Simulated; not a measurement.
# Single-point calculation of C2H4ClN

- system: C2H4ClN
- method: RKS r2SCAN-D4/def2-TZVPPD

The geometry is a complex of two molecules. The geometry comes from this level: PBE0-D4/def2-TZVP.

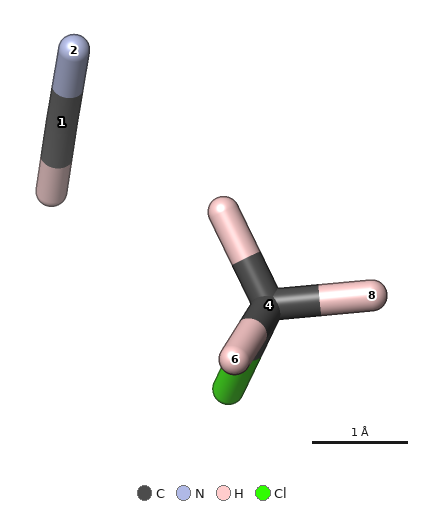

Fig. 1: The structure as given in the input (stick view, seen at a tilt; atoms are numbered from 1 in the order of the input). Bond lengths as drawn: C–Cl 1.78 Å, C–H 1.07 to 1.09 Å and C–N 1.15 Å.

**The input**
```yaml
crystal:
  periodic: [false, false, false]
  atoms:
    - {symbol: C, position_ang: [0.353111, 0.293991, -2.175851]}
    - {symbol: N, position_ang: [1.312232, 0.807049, -1.815266]}
    - {symbol: H, position_ang: [-0.545886, -0.187788, -2.494842]}
    - {symbol: C, position_ang: [-0.109968, -0.122027, 1.375382]}
    - {symbol: Cl, position_ang: [-1.447053, -0.833372, 0.444114]}
    - {symbol: H, position_ang: [-0.517995, 0.656683, 2.014760]}
    - {symbol: H, position_ang: [0.612792, 0.293835, 0.677363]}
    - {symbol: H, position_ang: [0.342665, -0.908270, 1.974237]}
basis:
  gaussian: {orbitals: "def2-TZVPPD.json"}
hamiltonian: {xc: r2scan, dispersion: d4}
```

Hardware: 4 threads of Arm Neoverse V1, 23 GiB of memory available, shared host.

Run as:
```bash
dft run in.yaml --threads 4 --pin off --events-out ev --progress --plain --max-ram 9574MiB
```

**Log**
```
Functional definition: r2SCAN
  name "r2SCAN"
  cite "Furness, Kaplan, Ning, Perdew & Sun, J. Phys. Chem. Lett. 11, 8208 (2020) doi:10.1021/acs.jpclett.0c02405"
  cite "Furness, Kaplan, Ning, Perdew & Sun, J. Phys. Chem. Lett. 11, 9248 (2020) doi:10.1021/acs.jpclett.0c03077"
  parent r2scan
  parameter k0 = 0.174
  parameter k1 = 0.065
  parameter a1 = 4.9479
  exchange = r2scan_x(k0 = k0, k1 = k1, a1 = a1)
  correlation = r2scan_c
1087 factors; their error is unknown
mean field evaluation 1: about -16141.2615 eV, gradient 6.3e1 eV
mean field evaluation 2: about -16125.8096 eV, gradient 9.8e1 eV
mean field evaluation 4: about -16149.5618 eV, gradient 8.5e0 eV
mean field evaluation 8: about -16149.7173 eV, gradient 2.1e-1 eV
mean field evaluation 16: about -16149.6864 eV, gradient 2.7e-4 eV
mean field -16149.68640728 eV, -593.4900288169 hartree, gradient 3.0e-5 eV, S^2 0.000000; 0 other end points of the search recorded, 0 dependent functions left out
reference -16149.68642629 eV, -593.4900295157 hartree; 20, 20 occupied and 210, 210 virtual orbitals, 1087 factors
Total energy: -16149.71738820 eV, -593.4911673446 hartree
```

**Key numbers**

- outcome: converged
- total energy: −16149.7174 eV
- mean-field energy: −16149.6864 eV
- dispersion energy: −0.0310 eV
- SCF solution under orbital rotations: stable
- wall time: 3.2 s (CPU time 11 s)
- peak memory: 0.28 GiB
